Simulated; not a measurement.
# C6H10BClO2: single points with varied inputs

How do the results and run time of C6H10BClO2 respond when the settings are drawn wide?

The runs use an electronic-structure code, Gaussian basis; the settings change from run to run.

## 1. The geometry

An earlier PBE0-D4 in a triple-zeta def2 set relaxation fixed the geometry.

SMILES `CC1=CC(C)=[O+][B-](C)(Cl)O1`, 20 atoms, charge 0, spin multiplicity 1.

Atoms are counted from 1 here; the program's logs count them from 0.

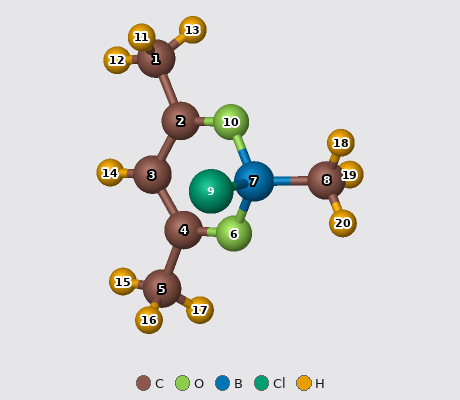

The structure; carbon brown, oxygen green, boron blue, chlorine teal, hydrogen amber; atoms are numbered from 1 in the order of the file.

Geometry (Å):

```xyz
20
charge 0, multiplicity 1
C     1.3787   -2.1495   -1.2369
C     0.6518   -0.9985   -0.6471
C    -0.6644   -0.6974   -0.9693
C    -1.3177    0.2752   -0.2249
C    -2.7731    0.5357   -0.3471
O    -0.7014    0.9900    0.6401
B     0.8067    1.0335    0.6714
C     1.3374    1.3753    2.1164
Cl    1.3222    2.2644   -0.6395
O     1.3109   -0.3117    0.2090
H     2.1950   -1.7637   -1.8543
H     0.7293   -2.7754   -1.8457
H     1.8319   -2.7425   -0.4401
H    -1.2048   -1.2953   -1.6866
H    -3.2665   -0.1906   -0.9897
H    -2.9116    1.5393   -0.7594
H    -3.2297    0.5306    0.6446
H     2.4290    1.4091    2.1322
H     1.0120    0.6295    2.8491
H     0.9725    2.3512    2.4442
```

## 2. wB97X/aug-pcseg-2

Options: multiplicity 3, restricted open-shell orbitals, atoms shaken by 0.03 Å.

The input, in.yaml:

```yaml
crystal:
  periodic: [false, false, false]
  atoms:
    - {symbol: C, position_ang: [1.357930, -2.167248, -1.299376]}
    - {symbol: C, position_ang: [0.633723, -0.920966, -0.598643]}
    - {symbol: C, position_ang: [-0.698673, -0.684807, -0.923390]}
    - {symbol: C, position_ang: [-1.319766, 0.234375, -0.210549]}
    - {symbol: C, position_ang: [-2.785591, 0.621426, -0.321756]}
    - {symbol: O, position_ang: [-0.682685, 0.944957, 0.663767]}
    - {symbol: B, position_ang: [0.727872, 1.023557, 0.655902]}
    - {symbol: C, position_ang: [1.311732, 1.378179, 2.123906]}
    - {symbol: Cl, position_ang: [1.264328, 2.282336, -0.690406]}
    - {symbol: O, position_ang: [1.290261, -0.322266, 0.233334]}
    - {symbol: H, position_ang: [2.217543, -1.789389, -1.838961]}
    - {symbol: H, position_ang: [0.780723, -2.783616, -1.807841]}
    - {symbol: H, position_ang: [1.898505, -2.760906, -0.514467]}
    - {symbol: H, position_ang: [-1.206565, -1.305042, -1.716831]}
    - {symbol: H, position_ang: [-3.277375, -0.166216, -0.989820]}
    - {symbol: H, position_ang: [-2.940126, 1.553343, -0.779510]}
    - {symbol: H, position_ang: [-3.246235, 0.531685, 0.607355]}
    - {symbol: H, position_ang: [2.462711, 1.388593, 2.120062]}
    - {symbol: H, position_ang: [1.060592, 0.595268, 2.843041]}
    - {symbol: H, position_ang: [1.004320, 2.323189, 2.378981]}
basis:
  gaussian: {orbitals: aug-pcseg-2}
magnetization: {spin_polarized: false, initial_magnetization: 2}
hamiltonian: {xc: {name: wB97X}}
```

Command:

```bash
dft run in.yaml --threads 4 --pin off --events-out ev --progress --plain --max-ram 46080MiB --backend cuda --devices 0, --max-vram 37GiB
```

Output:

```text
Functional definition: wB97X
  name "wB97X"
  cite "Chai & Head-Gordon, J. Chem. Phys. 128, 084106 (2008) doi:10.1063/1.2834918"
  cite "Becke, J. Chem. Phys. 107, 8554 (1997) doi:10.1063/1.475007"
  parameter omega = 0.3/bohr
  parameter cx = 0.157706
  parameter cx1 = 0.726479
  parameter cx2 = 1.04760
  parameter cx3 = -5.70635
  parameter cx4 = 13.2794
  parameter css1 = -4.33879
  parameter css2 = 18.2308
  parameter css3 = -31.7430
  parameter css4 = 17.2901
  parameter cos1 = 2.37031
  parameter cos2 = -11.3995
  parameter cos3 = 6.58405
  parameter cos4 = -3.78132
  # The coefficients of nought are those of the uniform gas.
  exchange = spin_sum(e_x_unif_sr(omega)*poly(b97_u_x, 1 - cx, cx1, cx2, cx3, cx4)) + cx*exact_x_sr(omega)
      + exact_x_lr(omega)
  correlation = spin_sum(e_c_pw_same_spin*poly(b97_u_same, 1, css1, css2, css3, css4))
      + integral(e_c_pw_opposite_spin*poly(b97_u_opposite, 1, cos1, cos2, cos3, cos4))
2744 factors; their error is unknown
1148 factors; integrals over basis functions are off by at most 2.2e-5 eV
mean field evaluation 1: about -23664.5534 eV, gradient 7.7e1 eV
mean field evaluation 2: about -23654.2517 eV, gradient 9.1e1 eV
mean field evaluation 4: about -23677.9447 eV, gradient 1.2e1 eV
mean field evaluation 8: about -23678.6755 eV, gradient 1.5e0 eV
mean field evaluation 16: about -23678.6645 eV, gradient 1.2e-2 eV
mean field evaluation 32: about -23678.5219 eV, gradient 2.4e0 eV
mean field -23678.66452099 eV, -870.1748711712 hartree, gradient 5.4e-5 eV, S^2 2.000000; 4 other end points of the search recorded, 1 dependent functions left out
reference -23678.66444744 eV, -870.1748684683 hartree; 43, 41 occupied and 650, 652 virtual orbitals, 2744 factors
Total energy: -23678.66444744 eV, -870.1748684683 hartree
```

It took 20 s on 1 × H100 (card shared with other runs) with 4 threads of AMD EPYC 7R13, shared host; peak host memory 1.6 GiB.

## 3. SVWN5/def2-SVPD

Set apart from the defaults: density fitting with cc-pVTZ-jkfit.

The input, in.yaml:

```yaml
crystal:
  periodic: [false, false, false]
  atoms:
    - {symbol: C, position_ang: [1.378663, -2.149536, -1.236901]}
    - {symbol: C, position_ang: [0.651796, -0.998515, -0.647119]}
    - {symbol: C, position_ang: [-0.664400, -0.697406, -0.969336]}
    - {symbol: C, position_ang: [-1.317684, 0.275186, -0.224924]}
    - {symbol: C, position_ang: [-2.773100, 0.535713, -0.347131]}
    - {symbol: O, position_ang: [-0.701412, 0.989982, 0.640114]}
    - {symbol: B, position_ang: [0.806750, 1.033466, 0.671421]}
    - {symbol: C, position_ang: [1.337440, 1.375328, 2.116363]}
    - {symbol: Cl, position_ang: [1.322167, 2.264444, -0.639508]}
    - {symbol: O, position_ang: [1.310872, -0.311664, 0.208966]}
    - {symbol: H, position_ang: [2.194994, -1.763660, -1.854310]}
    - {symbol: H, position_ang: [0.729340, -2.775379, -1.845744]}
    - {symbol: H, position_ang: [1.831901, -2.742537, -0.440051]}
    - {symbol: H, position_ang: [-1.204813, -1.295258, -1.686648]}
    - {symbol: H, position_ang: [-3.266545, -0.190630, -0.989717]}
    - {symbol: H, position_ang: [-2.911628, 1.539335, -0.759450]}
    - {symbol: H, position_ang: [-3.229664, 0.530589, 0.644610]}
    - {symbol: H, position_ang: [2.429048, 1.409093, 2.132181]}
    - {symbol: H, position_ang: [1.012044, 0.629542, 2.849149]}
    - {symbol: H, position_ang: [0.972533, 2.351207, 2.444234]}
basis:
  gaussian: {orbitals: def2-SVPD, fitting: {mean_field: cc-pVTZ-jkfit}}
hamiltonian: {xc: {name: SVWN5}}
```

Same command.

Output:

```text
Functional definition: SVWN5
  name "SVWN5"
  cite "Dirac, Proc. Camb. Phil. Soc. 26, 376 (1930) doi:10.1017/S0305004100016108"
  cite "Slater, Phys. Rev. 81, 385 (1951) doi:10.1103/PhysRev.81.385"
  cite "Vosko, Wilk & Nusair, Can. J. Phys. 58, 1200 (1980) doi:10.1139/p80-159"
  exchange = slater_x
  correlation = vwn5_c
1132 factors; integrals over basis functions are off by at most 1.8e-1 eV
mean field evaluation 1: about -23513.3442 eV, gradient 9.8e1 eV
mean field evaluation 2: about -23481.4577 eV, gradient 1.5e2 eV
mean field evaluation 4: about -23534.6618 eV, gradient 1.2e1 eV
mean field evaluation 8: about -23534.9828 eV, gradient 2.6e-1 eV
mean field evaluation 16: about -23534.9830 eV, gradient 1.8e-4 eV
mean field -23534.98297035 eV, -864.8946715760 hartree, gradient 5.4e-5 eV, S^2 0.000000; 0 other end points of the search recorded, 0 dependent functions left out
reference -23534.98302752 eV, -864.8946736768 hartree; 42, 42 occupied and 251, 251 virtual orbitals, 1132 factors
Total energy: -23534.98302752 eV, -864.8946736768 hartree
```

Run time: 1.9 s. Hardware: 1 × H100 (card shared with other runs) with 4 threads of AMD EPYC 7R13, shared host.

## 4. BLYP/cc-pVTZ-DK

Set apart from the defaults: D3(BJ) with three-body dispersion.

in.yaml: that of step 3 with these lines changed.

```diff
@@ -24,3 +24,3 @@
 basis:
-  gaussian: {orbitals: def2-SVPD, fitting: {mean_field: cc-pVTZ-jkfit}}
-hamiltonian: {xc: {name: SVWN5}}
+  gaussian: {orbitals: cc-pVTZ-DK}
+hamiltonian: {xc: {name: BLYP}, dispersion: d3bjatm}
```

The command is unchanged.

Output:

```text
Functional definition: BLYP
  name "BLYP"
  cite "Becke, Phys. Rev. A 38, 3098 (1988) doi:10.1103/PhysRevA.38.3098"
  cite "Lee, Yang & Parr, Phys. Rev. B 37, 785 (1988) doi:10.1103/PhysRevB.37.785"
  parameter beta = 0.0042
  parameter a = 0.04918
  parameter b = 0.132
  parameter c = 0.2533
  parameter d = 0.349
  exchange = b88_x(beta = beta)
  correlation = lyp_c(a = a, b = b, c = c, d = d)
2415 factors; their error is unknown
mean field evaluation 1: about -23700.1147 eV, gradient 1.1e2 eV
mean field evaluation 2: about -23666.7283 eV, gradient 1.6e2 eV
mean field evaluation 4: about -23725.3863 eV, gradient 1.9e1 eV
mean field evaluation 8: about -23726.0866 eV, gradient 3.2e-1 eV
mean field evaluation 16: about -23726.0224 eV, gradient 1.1e-3 eV
mean field -23726.02242431 eV, -871.9152420178 hartree, gradient 3.9e-5 eV, S^2 0.000000; 0 other end points of the search recorded, 0 dependent functions left out
reference -23726.02291720 eV, -871.9152601312 hartree; 42, 42 occupied and 402, 402 virtual orbitals, 2415 factors
Total energy: -23727.16793746 eV, -871.9573388495 hartree
Relativity: scalar
```

Wall time 2.7 s (1 × H100 (card shared with other runs) with 4 threads of AMD EPYC 7R13, shared host).

## 5. B2GP-PLYP/aug-cc-pVTZ

Set apart from the defaults: the search for lower states set to full.

in.yaml: that of step 4 with these lines changed.

```diff
@@ -24,3 +24,5 @@
 basis:
-  gaussian: {orbitals: cc-pVTZ-DK}
-hamiltonian: {xc: {name: BLYP}, dispersion: d3bjatm}
+  gaussian: {orbitals: aug-cc-pVTZ}
+hamiltonian: {xc: {name: B2GP-PLYP}}
+scf: {lower_state_search: full}
+output: {forces: true}
```

Launched as before.

Output:

```text
Functional definition: B2GP-PLYP
  name "B2GP-PLYP"
  cite "Karton, Tarnopolsky, Lamère, Schatz & Martin, J. Phys. Chem. A 112, 12868 (2008) doi:10.1021/jp801805p"
  cite "Becke, Phys. Rev. A 38, 3098 (1988) doi:10.1103/PhysRevA.38.3098"
  cite "Lee, Yang & Parr, Phys. Rev. B 37, 785 (1988) doi:10.1103/PhysRevB.37.785"
  parameter a = 0.65
  parameter c = 0.36
  exchange = (1 - a)*b88_x + a*exact_x
  correlation = (1 - c)*lyp_c + c*(mp2_os + mp2_ss)
3968 factors; integrals over basis functions are off by at most 9.8e-4 eV
mean field evaluation 1: about -23640.1898 eV, gradient 6.9e1 eV
mean field evaluation 2: about -23640.4162 eV, gradient 6.9e1 eV
mean field evaluation 4: about -23650.3380 eV, gradient 9.7e0 eV
mean field evaluation 8: about -23650.5175 eV, gradient 4.4e-1 eV
mean field evaluation 16: about -23650.5180 eV, gradient 2.0e-4 eV
mean field -23650.51803400 eV, -869.1405068525 hartree, gradient 6.0e-6 eV, S^2 0.000000; 0 other end points of the search recorded, 0 dependent functions left out
14 core orbitals not correlated: weight in the atoms' cores, before any rotation towards them, 1.000 or more for the frozen orbitals, at most 0.000 for the correlated occupied ones
reference -23650.51822530 eV, -869.1405138827 hartree; 28, 28 occupied and 652, 652 virtual orbitals, 3968 factors
second order -55.67887720 eV of doubles, -0.00000000 eV of singles
the calculation of the forces begins
Total energy: -23670.56262109 eV, -869.8771318416 hartree
Atom 0 at     1.378663    -2.149536    -1.236901 Å, force     0.185304    -0.205121    -0.106046 eV/Å
Atom 1 at     0.651796    -0.998515    -0.647119 Å, force    -0.130653    -0.129439    -0.150590 eV/Å
Atom 2 at    -0.664400    -0.697406    -0.969336 Å, force    -0.101300    -0.108245    -0.146447 eV/Å
Atom 3 at    -1.317684     0.275186    -0.224924 Å, force    -0.110019    -0.139497    -0.158023 eV/Å
Atom 4 at    -2.773100     0.535713    -0.347131 Å, force    -0.280139     0.094613    -0.005297 eV/Å
Atom 5 at    -0.701412     0.989982     0.640114 Å, force     0.059648     0.141462     0.185343 eV/Å
Atom 6 at     0.806750     1.033466     0.671421 Å, force     0.047833     0.030250     0.132574 eV/Å
Atom 7 at     1.337440     1.375328     2.116363 Å, force     0.054006     0.031544     0.155974 eV/Å
Atom 8 at     1.322167     2.264444    -0.639508 Å, force     0.040041     0.096755    -0.104483 eV/Å
Atom 9 at     1.310872    -0.311664     0.208966 Å, force     0.158116     0.078979     0.163520 eV/Å
Atom 10 at     2.194994    -1.763660    -1.854310 Å, force    -0.120114    -0.053296     0.079475 eV/Å
Atom 11 at     0.729340    -2.775379    -1.845744 Å, force     0.084200     0.084676     0.085596 eV/Å
Atom 12 at     1.831901    -2.742537    -0.440051 Å, force    -0.076256     0.078001    -0.106761 eV/Å
Atom 13 at    -1.204813    -1.295258    -1.686648 Å, force     0.082118     0.092268     0.104720 eV/Å
Atom 14 at    -3.266545    -0.190630    -0.989717 Å, force     0.068999     0.094256     0.088802 eV/Å
Atom 15 at    -2.911628     1.539335    -0.759450 Å, force     0.020531    -0.143724     0.049231 eV/Å
Atom 16 at    -3.229664     0.530589     0.644610 Å, force     0.065135    -0.013523    -0.136785 eV/Å
Atom 17 at     2.429048     1.409093     2.132181 Å, force    -0.132336    -0.005488    -0.000086 eV/Å
Atom 18 at     1.012044     0.629542     2.849149 Å, force     0.041379     0.094774    -0.092914 eV/Å
Atom 19 at     0.972533     2.351207     2.444234 Å, force     0.043506    -0.119244    -0.037803 eV/Å
Dipole moment:    -0.716203    -1.006364    -0.304630 e Å
```

It took 16 s on 1 × H100 (card shared with other runs) with 4 threads of AMD EPYC 7R13, shared host; peak host memory 8.5 GiB.

Largest force 0.296 eV/Å, dipole 6.11 D.

## 6. PBEsol/def2-SVP

Options: D3(BJ) with three-body dispersion.

in.yaml: that of step 5 with these lines changed.

```diff
@@ -24,5 +24,3 @@
 basis:
-  gaussian: {orbitals: aug-cc-pVTZ}
-hamiltonian: {xc: {name: B2GP-PLYP}}
-scf: {lower_state_search: full}
-output: {forces: true}
+  gaussian: {orbitals: def2-SVP}
+hamiltonian: {xc: {name: PBEsol}, dispersion: d3bjatm}
```

Command:

```bash
dft run in.yaml --threads 4 --pin off --events-out ev --progress --plain --max-ram 46080MiB --backend cpu
```

Output:

```text
Functional definition: PBEsol
  name "PBEsol"
  cite "Perdew et al., Phys. Rev. Lett. 100, 136406 (2008) doi:10.1103/PhysRevLett.100.136406"
  cite "Perdew, Burke & Ernzerhof, Phys. Rev. Lett. 77, 3865 (1996) doi:10.1103/PhysRevLett.77.3865"
  parent pbesol
  exchange = pbesol_x
  correlation = pbesol_c
2163 factors; their error is unknown
mean field evaluation 1: about -23569.3768 eV, gradient 8.8e1 eV
mean field evaluation 2: about -23552.6734 eV, gradient 1.2e2 eV
mean field evaluation 4: about -23587.5507 eV, gradient 1.1e1 eV
mean field evaluation 8: about -23587.8039 eV, gradient 2.3e-1 eV
mean field evaluation 16: about -23587.7067 eV, gradient 3.4e-4 eV
mean field -23587.70667359 eV, -866.8322319325 hartree, gradient 5.0e-5 eV, S^2 0.000000; 0 other end points of the search recorded, 0 dependent functions left out
reference -23587.70672087 eV, -866.8322336701 hartree; 42, 42 occupied and 152, 152 virtual orbitals, 2163 factors
Total energy: -23587.94234754 eV, -866.8408927906 hartree
```

Wall time 2 s (4 threads of AMD EPYC 7R13, shared host).

## 7. r2SCAN0/cc-pVTZ

Set apart from the defaults: atoms shaken by 0.03 Å.

The input, in.yaml:

```yaml
crystal:
  periodic: [false, false, false]
  atoms:
    - {symbol: C, position_ang: [1.390007, -2.193462, -1.229272]}
    - {symbol: C, position_ang: [0.705438, -1.007525, -0.609621]}
    - {symbol: C, position_ang: [-0.706615, -0.649488, -0.929840]}
    - {symbol: C, position_ang: [-1.341586, 0.272705, -0.206471]}
    - {symbol: C, position_ang: [-2.802789, 0.588158, -0.377382]}
    - {symbol: O, position_ang: [-0.687052, 1.048687, 0.655032]}
    - {symbol: B, position_ang: [0.781604, 1.045187, 0.697797]}
    - {symbol: C, position_ang: [1.350480, 1.370800, 2.117400]}
    - {symbol: Cl, position_ang: [1.315349, 2.256554, -0.620011]}
    - {symbol: O, position_ang: [1.322368, -0.296384, 0.230402]}
    - {symbol: H, position_ang: [2.143831, -1.754097, -1.815671]}
    - {symbol: H, position_ang: [0.703029, -2.752282, -1.911383]}
    - {symbol: H, position_ang: [1.784602, -2.743733, -0.404968]}
    - {symbol: H, position_ang: [-1.206691, -1.297883, -1.619675]}
    - {symbol: H, position_ang: [-3.304747, -0.208483, -0.996625]}
    - {symbol: H, position_ang: [-2.861839, 1.584214, -0.754553]}
    - {symbol: H, position_ang: [-3.264132, 0.561314, 0.612844]}
    - {symbol: H, position_ang: [2.466579, 1.413590, 2.140898]}
    - {symbol: H, position_ang: [0.976996, 0.617565, 2.892511]}
    - {symbol: H, position_ang: [0.977173, 2.353938, 2.457168]}
basis:
  gaussian: {orbitals: cc-pVTZ}
hamiltonian: {xc: {name: r2SCAN0}}
```

Command:

```bash
dft run in.yaml --threads 4 --pin off --events-out ev --progress --plain --max-ram 46080MiB --backend cuda --devices 0, --max-vram 37GiB
```

Output:

```text
Functional definition: r2SCAN0
  name "r2SCAN0"
  cite "Bursch, Neugebauer, Ehlert & Grimme, J. Chem. Phys. 156, 134105 (2022) doi:10.1063/5.0086040"
  cite "Furness, Kaplan, Ning, Perdew & Sun, J. Phys. Chem. Lett. 11, 8208 (2020) doi:10.1021/acs.jpclett.0c02405"
  cite "Furness, Kaplan, Ning, Perdew & Sun, J. Phys. Chem. Lett. 11, 9248 (2020) doi:10.1021/acs.jpclett.0c03077"
  parent r2scan
  parameter a = 0.25
  parameter k0 = 0.174
  parameter k1 = 0.065
  parameter a1 = 4.9479
  exchange = (1 - a)*r2scan_x(k0 = k0, k1 = k1, a1 = a1) + a*exact_x
  correlation = r2scan_c
2483 factors; their error is unknown
mean field evaluation 1: about -23664.8187 eV, gradient 7.8e1 eV
mean field evaluation 2: about -23663.8151 eV, gradient 8.0e1 eV
mean field evaluation 4: about -23677.1893 eV, gradient 3.5e0 eV
mean field evaluation 8: about -23677.2276 eV, gradient 1.6e-1 eV
mean field evaluation 16: about -23677.2829 eV, gradient 8.2e-4 eV
mean field -23677.28293511 eV, -870.1240988263 hartree, gradient 6.6e-5 eV, S^2 0.000000; 0 other end points of the search recorded, 0 dependent functions left out
reference -23677.28294752 eV, -870.1240992825 hartree; 42, 42 occupied and 402, 402 virtual orbitals, 2483 factors
Total energy: -23677.28294752 eV, -870.1240992825 hartree
```

It took 3.4 s on 1 × H100 (card shared with other runs) with 4 threads of AMD EPYC 7R13, shared host.

## 8. CCSD/STO-3G

Options: charge +1, multiplicity 2, density fitting with def2-universal-jkfit, a point charge of 2.00 e beside it, 1 DIIS vectors.

The input, in.yaml:

```yaml
crystal:
  periodic: [false, false, false]
  atoms:
    - {symbol: C, position_ang: [1.378663, -2.149536, -1.236901]}
    - {symbol: C, position_ang: [0.651796, -0.998515, -0.647119]}
    - {symbol: C, position_ang: [-0.664400, -0.697406, -0.969336]}
    - {symbol: C, position_ang: [-1.317684, 0.275186, -0.224924]}
    - {symbol: C, position_ang: [-2.773100, 0.535713, -0.347131]}
    - {symbol: O, position_ang: [-0.701412, 0.989982, 0.640114]}
    - {symbol: B, position_ang: [0.806750, 1.033466, 0.671421]}
    - {symbol: C, position_ang: [1.337440, 1.375328, 2.116363]}
    - {symbol: Cl, position_ang: [1.322167, 2.264444, -0.639508]}
    - {symbol: O, position_ang: [1.310872, -0.311664, 0.208966]}
    - {symbol: H, position_ang: [2.194994, -1.763660, -1.854310]}
    - {symbol: H, position_ang: [0.729340, -2.775379, -1.845744]}
    - {symbol: H, position_ang: [1.831901, -2.742537, -0.440051]}
    - {symbol: H, position_ang: [-1.204813, -1.295258, -1.686648]}
    - {symbol: H, position_ang: [-3.266545, -0.190630, -0.989717]}
    - {symbol: H, position_ang: [-2.911628, 1.539335, -0.759450]}
    - {symbol: H, position_ang: [-3.229664, 0.530589, 0.644610]}
    - {symbol: H, position_ang: [2.429048, 1.409093, 2.132181]}
    - {symbol: H, position_ang: [1.012044, 0.629542, 2.849149]}
    - {symbol: H, position_ang: [0.972533, 2.351207, 2.444234]}
basis:
  gaussian: {orbitals: STO-3G, fitting: {mean_field: def2-universal-jkfit}, point_charges: [{charge: 2.00, position_ang: [5.018, 0.161, 0.990]}]}
total_charge: 1
magnetization: {spin_polarized: true, initial_magnetization: 1}
hamiltonian: {xc: {name: HF}}
correlation: {method: ccsd, diis_vectors: 1}
```

Command:

```bash
dft run in.yaml --threads 4 --pin off --events-out ev --progress --plain --max-ram 46080MiB --backend cpu
```

Output:

```text
Functional definition: HF
  name "HF"
  cite "Fock, Z. Phys. 61, 126 (1930) doi:10.1007/BF01340294"
  parent pbe
  exchange = exact_x
  correlation = 0
987 factors; integrals over basis functions are off by at most 9.1e-3 eV
mean field evaluation 1: about -23303.0244 eV, gradient 3.1e1 eV
mean field evaluation 2: about -23308.2731 eV, gradient 2.0e1 eV
mean field evaluation 4: about -23310.4403 eV, gradient 2.1e0 eV
mean field evaluation 8: about -23310.8465 eV, gradient 4.4e-1 eV
mean field evaluation 16: about -23310.5468 eV, gradient 1.7e0 eV
mean field evaluation 32: about -23308.5980 eV, gradient 2.4e0 eV
mean field -23310.85444398 eV, -856.6581001516 hartree, gradient 2.9e-6 eV, S^2 1.126736; 0 other end points of the search recorded, 0 dependent functions left out
14 core orbitals not correlated: weight in the atoms' cores, before any rotation towards them, 1.000 or more for the frozen orbitals, at most 0.000 for the correlated occupied ones
reference -23310.85444398 eV, -856.6581001516 hartree; 28, 27 occupied and 22, 23 virtual orbitals, 987 factors
second order -11.46887818 eV of doubles, -0.00000000 eV of singles
cycle   1  -13.35101630 eV  change    -1.9e0 eV  update   1.4e-1
cycle   2  -14.44051538 eV  change    -1.1e0 eV  update   6.7e-2
cycle   3  -14.73097408 eV  change   -2.9e-1 eV  update   3.8e-2
cycle   4  -14.84651192 eV  change   -1.2e-1 eV  update   2.0e-2
cycle   5  -14.85055169 eV  change   -4.0e-3 eV  update   1.0e-2
cycle   6  -14.85433243 eV  change   -3.8e-3 eV  update   4.5e-3
cycle   7  -14.84933995 eV  change    5.0e-3 eV  update   2.7e-3
cycle   8  -14.85027870 eV  change   -9.4e-4 eV  update   1.9e-3
cycle   9  -14.85064024 eV  change   -3.6e-4 eV  update   1.4e-3
cycle  10  -14.85198538 eV  change   -1.3e-3 eV  update   1.0e-3
cycle  11  -14.85278158 eV  change   -8.0e-4 eV  update   7.8e-4
cycle  12  -14.85349028 eV  change   -7.1e-4 eV  update   5.9e-4
cycle  13  -14.85397802 eV  change   -4.9e-4 eV  update   4.6e-4
cycle  14  -14.85443400 eV  change   -4.6e-4 eV  update   3.7e-4
cycle  15  -14.85473882 eV  change   -3.0e-4 eV  update   2.8e-4
cycle  16  -14.85494313 eV  change   -2.0e-4 eV  update   2.2e-4
cycle  17  -14.85507352 eV  change   -1.3e-4 eV  update   1.7e-4
cycle  18  -14.85518930 eV  change   -1.2e-4 eV  update   1.4e-4
cycle  19  -14.85527619 eV  change   -8.7e-5 eV  update   1.1e-4
cycle  20  -14.85533848 eV  change   -6.2e-5 eV  update   9.0e-5
cycle  21  -14.85537413 eV  change   -3.6e-5 eV  update   7.1e-5
cycle  22  -14.85540370 eV  change   -3.0e-5 eV  update   5.9e-5
cycle  23  -14.85542679 eV  change   -2.3e-5 eV  update   4.8e-5
cycle  24  -14.85544617 eV  change   -1.9e-5 eV  update   3.9e-5
Total energy: -23325.70989015 eV, -857.2040277288 hartree
```

It took 6.5 s on 4 threads of AMD EPYC 7R13, shared host.

⟨S²⟩ 1.127, T1 0.026. The spin excess of 0.38 shows a contaminated determinant.

(Continued in part 2 of 2.)
